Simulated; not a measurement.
## Single-point calculation, with input and output: TiO2

- system: TiO2 (12 atoms in the cell)
- method: DFT PBE, scalar-relativistic, plane waves, PAW, no spin polarisation

The structure derives from a Materials Project entry. It belongs to a series of runs on one base structure; here: band edges sought over the zone.

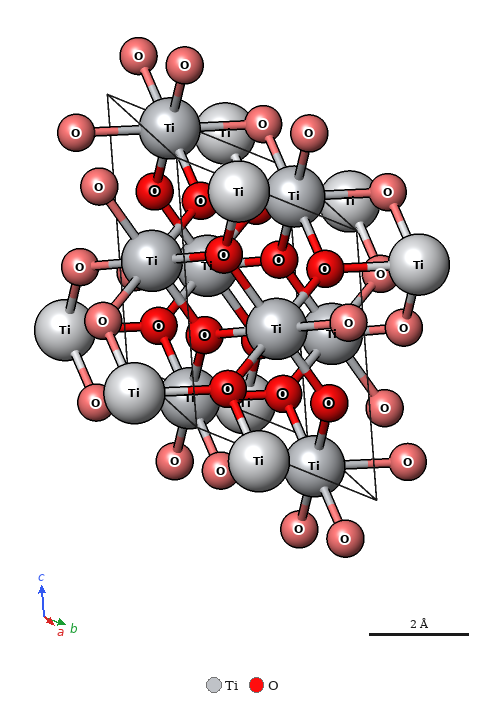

Figure 1. The input geometry (ball-and-stick view of the cell of the calculation, seen slightly off an axis; neighbours outside the cell are drawn fainter). An atom can appear more than once, as a periodic image.

**The input**
```yaml
crystal:
  lattice:
    - [4.6433174629, 0.0, -2.9638682771]
    - [-4.6433174629, 0.0, -2.9638682771]
    - [0.0, 4.6433174629, 2.9638682771]
  atoms:
    - { symbol: Ti, position: [0.0, 0.5, 0.5] }
    - { symbol: Ti, position: [0.5, 0.0, 0.5] }
    - { symbol: Ti, position: [0.75, 0.75, 0.0] }
    - { symbol: Ti, position: [0.25, 0.25, 0.0] }
    - { symbol: O, position: [0.9448714801, 0.25, 0.6948714801] }
    - { symbol: O, position: [0.4448714801, 0.75, 0.6948714801] }
    - { symbol: O, position: [0.0, 0.1948714801, 0.1948714801] }
    - { symbol: O, position: [0.5, 0.6948714801, 0.1948714801] }
    - { symbol: O, position: [0.0, 0.8051285199, 0.8051285199] }
    - { symbol: O, position: [0.5, 0.3051285199, 0.8051285199] }
    - { symbol: O, position: [0.5551285199, 0.25, 0.3051285199] }
    - { symbol: O, position: [0.0551285199, 0.75, 0.3051285199] }
basis:
  ecutwfc: 420
kpoints:
  mp_grid: { grid: [6, 6, 6] }
  band_path: { path: [VBM, CBM], npoints: 2 }
hamiltonian:
  xc: pbe
scf:
  occupations: { method: gaussian, width: 0.02 }
output:
  forces: true
  stress: true
  eigenvalues: true
checkpoint:
  read: start.run
  write: ck
  compress: false
  write_wavefunctions: false
  write_every: 100000
```

Machine: 2 threads of Arm Neoverse V1, 24 GiB of memory available, shared host.

Run as:
```bash
dft run input.yaml --threads 2 --pin off --max-ram 5120MiB --backend cpu --events-out ev --progress --plain --runs-dir out
```

**Output**
```
Engine: dft, aarch64-unknown-linux-gnu
Pseudopotentials: kind: paw
Pseudopotential: Ti, paw, valence charge 12, recommended cutoff 420 eV (normal), Ti.paw
Pseudopotential: O, paw, valence charge 6, recommended cutoff 420 eV (normal), O.paw
Functional definition: PBE
  parameter kappa = 0.804
  parameter beta = 0.06672455060314922
  exchange = pbe_x(kappa = kappa, mu = beta*pi^2/3)
  correlation = pbe_c(beta = beta)
Crystal: 12 atoms, lattice volume = 127.804 Å³
Basis set: ecut = 420 eV, 2497 PW (Γ), exchange–correlation on 80×80×80 points (8 copies of the dense FFT grid, shifted against one another)
Bands: 60, of which v1, the nominal top of the filled ones, is band 48 counted from 1 (47 counted from 0)
Symmetry: 32 space group operations
Space group: P42/mnm (ITA 136), of the structure as read, at distance tolerance 5.0e-5 Å
k-points: 30 of 216
Non-local potential: Ti, projectors of the file, l = 0: 3, l = 1: 2, l = 2: 3, l = 3: 1
Non-local potential: O, projectors of the file, l = 0: 2, l = 1: 2, l = 2: 1
PAW form: soft (Blöchl's): semilocal exchange-correlation on the pseudo side does not see the compensation charge
PAW one-centre angular grid: Ti, 590 points (default); XC on 64 Gauss nodes
PAW one-centre angular grid: O, 110 points (default); XC on 64 Gauss nodes
Initial density: read from a saved state, or passed on in memory by an earlier SCF of this step, an earlier step, the calling program or the single point that the run made first
Initial wavefunctions: pseudopotential atomic-orbital guess
Functional: x = pbe(κ = 0.804, μ = 0.2195149727645171), c = pbe(β = 0.06672455060314922)
iter 1 solved again at ethr=1.42e-8 eV; its pass at ethr=3.10e-3 eV (dr2=1.36e-5 eV) is discarded
SCF iter   1: F=—  HF=-14554.610405 eV  |F-HF|=—  |Δ(HF+E_count)|=         —  Δρ=8.92e-7  dr2=9.17e-10  ethr=1.42e-8  ⟨swp⟩=3.6  Hψ=12112  notcnv=0
preconditioner: auto → Resta (q_TF=auto, 2.601 Å⁻¹)  ε∞=9.0  [insulator: Δε(μ)=1.860 eV  Ē_g=9.304 eV  σ=0.020 eV  W_gap=1.00  n_scr=42 (ndim 8)  ℏωp=26.3 eV  f_vac=0.025  D(μ)=0.00/eV (n_scr^D=0)  ε∞_Penn≈9.0]
SCF iter   2: F=-14554.610405 eV  HF=-14554.610405 eV  |F-HF|=2.29e-10  |Δ(HF+E_count)|=   5.47e-9  Δρ=6.88e-7  dr2=3.73e-10  ethr=1.00e-12  ⟨swp⟩=6.1  Hψ=5925  notcnv=0
SCF 1 converged in 2 iterations: F = -14554.610405 eV  dr2 = 3.73e-10
  greatest PAW one-centre occupation: 0.999 electrons in one spin orbital (limit 2), on the Ti atom at site 3 (counted from 0), in its partial waves of l = 0
NSCF: frozen V_eff on 30 k-points
NSCF: frozen V_eff on 30 k-points
NSCF: frozen V_eff on 30 k-points
NSCF: frozen V_eff on 30 k-points
NSCF: frozen V_eff on 18 k-points
NSCF: frozen V_eff on 10 k-points
NSCF: frozen V_eff on 3 k-points
NSCF: frozen V_eff on 3 k-points
NSCF: frozen V_eff on 3 k-points
NSCF: frozen V_eff on 3 k-points
SCF converged after 2 iterations
Free energy (F): -14554.610405 eV
Harris-Foulkes:  -14554.610405 eV  (|F-HF|=2.29e-10)
Internal energy: -14554.610405 eV  (E = F + TS)
E sigma→0 (E₀):  -14554.610405 eV
Fermi energy:    9.691062 eV
--- Per-component energies (eV) ---
  E_band       = -813.744881
  E_kinetic    = 2488.076218
  E_local      = -6260.872054  (includes V_loc(G=0)·N_el)
  E_nonlocal   = 392.521813
  E_hartree    = 2381.407059
  E_xc         = -984.200754
  E_vxc        = -1246.345462  (∫ρ·V_xc dr)
  E_paw        = -5442.906637  (= ΣΔE_a)
  E_vpaw       = -949.959847  (= ΣTr[D̂ρ^β])
  E_aug_tail   = 0.020485  (compensation charges beyond the density's cutoff)
  E_ewald      = -7128.656536
  E_smearing   = -0.000000  (= −TS)
  E_closure    = 0.000000  (closes the sum)
  Σ components = -14554.610405   (vs F -14554.610405, Δ=0.00e0)
--- Forces (eV/Å), atoms counted from 1 ---
  atom   1  Ti     0.00000000    -0.00000000     0.00000000
  atom   2  Ti     0.00000000    -0.00000000     0.00000000
  atom   3  Ti     0.00000000     0.00000000     0.00000000
  atom   4  Ti     0.00000000     0.00000000     0.00000000
  atom   5  O     -0.00000621    -0.00000621    -0.00000000
  atom   6  O     -0.00000621    -0.00000621     0.00000000
  atom   7  O      0.00000621    -0.00000621     0.00000000
  atom   8  O      0.00000621    -0.00000621     0.00000000
  atom   9  O     -0.00000621     0.00000621    -0.00000000
  atom  10  O     -0.00000621     0.00000621    -0.00000000
  atom  11  O      0.00000621     0.00000621    -0.00000000
  atom  12  O      0.00000621     0.00000621     0.00000000
  max |Σ_I F_I| component: 5.20e-18 eV/Å
--- Stress (GPa, compression-positive) ---
        0.012684       0.000000       0.000000
        0.000000       0.012684      -0.000000
       -0.000000       0.000000       0.000521
  P = ⅓ Tr σ = 0.0086 GPa (0.086 kbar)
--- Band table (eV; the first three rows and the last of 30) ---
  k-point 0: bands = ["-48.1379", "-48.1230", "-48.0912", "-48.0912", "-24.6611", "-24.6611", "-24.4355", "-24.4355", "-24.3011", "-24.3011", "-24.2874", "-24.2874", "-24.2843", "-24.2843", "-24.2429", "-24.2125", "-9.3141", "-8.1844", "-8.0710", "-8.0710", "-7.7862", "-7.7862", "-7.4967", "-7.4967", "3.1221", "3.5573", "4.0268", "4.2018", "4.2018", "4.3034", "4.3034", "5.0559", "5.0559", "5.3276", "5.3276", "6.0560", "6.0560", "6.2577", "6.2577", "6.8792", "7.5534", "7.5534", "8.0952", "8.0952", "8.1003", "8.3343", "8.3343", "8.7613", "10.6209", "10.9056", "11.1739", "11.2498", "11.2498", "11.3171", "11.3171", "11.9309", "11.9309", "11.9664", "11.9664", "13.0011"]
  k-point 1: bands = ["-48.1368", "-48.1240", "-48.0912", "-48.0912", "-24.6636", "-24.6636", "-24.4277", "-24.4270", "-24.2986", "-24.2986", "-24.2938", "-24.2931", "-24.2869", "-24.2869", "-24.2408", "-24.2145", "-9.2220", "-8.1953", "-8.1378", "-8.1378", "-7.7187", "-7.7187", "-7.5817", "-7.5294", "3.2929", "3.6599", "4.0152", "4.0152", "4.1984", "4.5709", "4.5709", "5.0661", "5.0730", "5.3452", "5.3452", "6.1000", "6.1034", "6.1034", "6.2165", "6.8956", "7.4451", "7.4451", "7.8513", "7.9349", "7.9985", "7.9985", "8.1221", "8.6704", "10.7668", "11.0784", "11.0784", "11.0931", "11.3508", "11.3642", "11.3901", "11.9599", "11.9599", "12.1762", "12.1762", "13.0996"]
  k-point 2: bands = ["-48.1341", "-48.1267", "-48.0912", "-48.0912", "-24.6684", "-24.6684", "-24.4071", "-24.4053", "-24.3172", "-24.3154", "-24.2938", "-24.2938", "-24.2857", "-24.2857", "-24.2353", "-24.2201", "-8.9665", "-8.3087", "-8.2295", "-8.2295", "-7.7122", "-7.6253", "-7.6253", "-7.6124", "3.6666", "3.8832", "3.8930", "3.8930", "4.7522", "4.8128", "4.8128", "5.0905", "5.1034", "5.4632", "5.4632", "5.7975", "6.0138", "6.2415", "6.2415", "6.8216", "6.9856", "7.1121", "7.1121", "7.5705", "7.8409", "7.8409", "7.9110", "8.3819", "10.7815", "10.7815", "11.0491", "11.2979", "11.5761", "11.6422", "11.7876", "11.9500", "11.9500", "12.4764", "12.4764", "12.7525"]
  k-point 29: bands = ["-48.1304", "-48.1304", "-48.0912", "-48.0912", "-24.6618", "-24.6618", "-24.4463", "-24.4463", "-24.2993", "-24.2993", "-24.2861", "-24.2861", "-24.2775", "-24.2775", "-24.2276", "-24.2276", "-8.6744", "-8.6744", "-7.9866", "-7.9866", "-7.8919", "-7.8919", "-7.6166", "-7.6166", "3.3569", "3.3569", "4.4019", "4.4019", "4.9921", "4.9921", "5.1729", "5.1729", "5.2214", "5.2214", "5.9926", "5.9926", "6.0284", "6.0284", "6.5370", "6.5370", "6.6505", "6.6505", "7.3638", "7.3638", "7.5224", "7.5224", "7.7284", "7.7284", "10.6537", "10.6537", "11.2688", "11.2688", "11.6632", "11.6632", "11.9254", "11.9254", "12.3607", "12.3607", "12.5347", "12.5347"]
```

**Key numbers**

| quantity | value |
| --- | --- |
| outcome | converged |
| space group (tolerance 0.01 Å) | P4₂/mnm (136) |
| electrons treated | 96 |
| free energy | −14554.6104 eV |
| Fermi energy | 9.691 eV |
| gap on the k-point mesh | 1.86 eV |
| gap on the band path | 1.86 eV |
| pressure | 0.01 GPa |
| largest force (length of the vector) | under 0.001 eV/Å |
| wall time | 20 s (CPU time 40 s) |
| peak memory | 0.5 GiB |
